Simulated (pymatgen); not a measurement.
# Powder pattern of FeSb₂S₄

FeSb₂S₄ is orthorhombic, space group Pnma (No. 62). This is a computed pattern, not a measured one: kinematic X-ray intensities for Cu Kα radiation (1.5418 Å) from 0° to 40°, with the atoms at rest and neutral spherical atoms. Lines under 0.5 % of the strongest are left out.

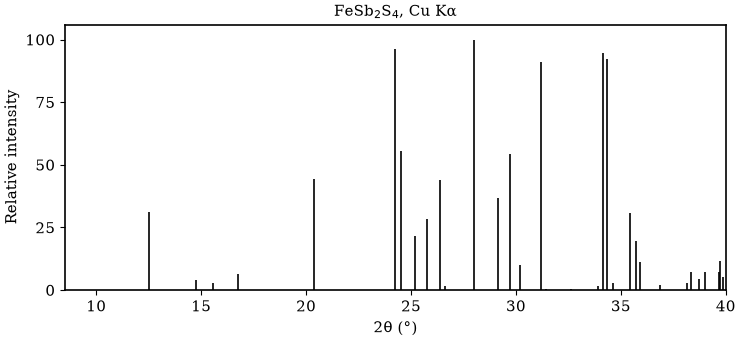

## Exercises

1. Where would the line at 25.74° stand with Mo Kα radiation (0.71073 Å)?
2. Which spacing of lattice planes gives the strongest line?

## Answers

1. The spacing stays at 3.461 Å, so sin θ = 0.71073 / (2 × 3.461) = 0.1027 and 2θ = 11.8°.
2. d = λ / (2 sin θ) = 1.5418 / (2 × sin 14.000°) = 3.187 Å; the planes are (112).

Measured cost: 2.2 s on 1 thread of Arm Neoverse N1, shared host (pymatgen, X-ray powder pattern, FeSb2S4).
